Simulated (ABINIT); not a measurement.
# Electron bands of LiF

LiF, hexagonal, space group P6₃mc (No. 186), a = 3.061 Å and c = 4.807 Å. The plot shows bands taken from an LDA calculation by ABINIT (a plane-wave cutoff of 980 eV). Dots are the computed points. Zero is the top of the valence band.

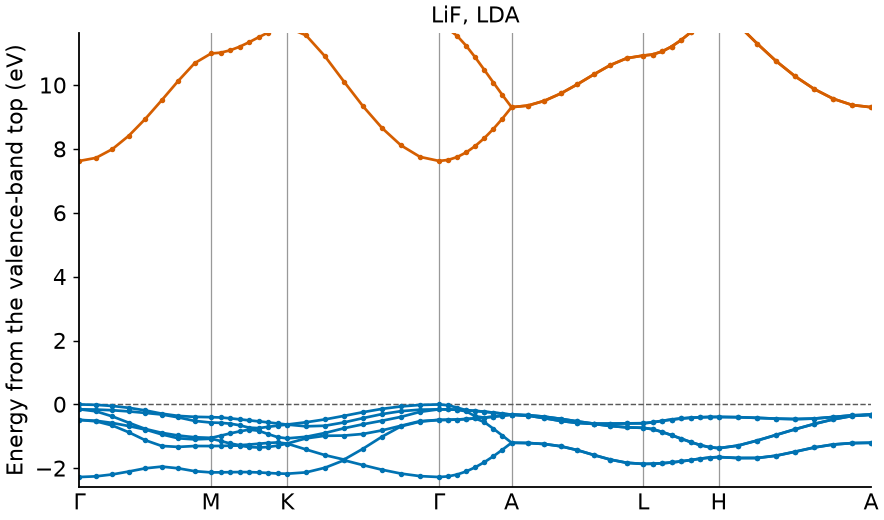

Both band edges lie at Γ on this path. The smallest gap on the path, 7.63 eV, is a vertical one to within 0.01 eV. The top valence bands (6 of them) reach down to −2.3 eV. LDA as a rule gives too small a gap, so the measured one is probably larger. This is not the usual form of LiF, which has the space group Fm3̄m.

```
point  highest filled (eV)  lowest empty (eV)  difference (eV)
    Γ                 0.00               7.63             7.63
    M                −0.40              10.99            11.39
    K                −0.63              11.81            12.44
    A                −0.32               9.31             9.63
    L                −0.59              10.93            11.52
    H                −0.39              12.26            12.65
```

Some of these levels lie outside the frame of the plot.

Wall times in the study that this comes from, which may hold more runs than are used here (ABINIT, LDA, LiF, 4 atoms, cutoff 36 Ha), all on 4 MPI ranks of Arm Neoverse V1, shared host:

| run | k-mesh | wall time |
| --- | --- | --- |
| SCF | 6×6×4 | 7.9 s |
| bands | – | 10 s |

Each time is that of one step. Some steps read the files of earlier runs, which need not all be listed here.
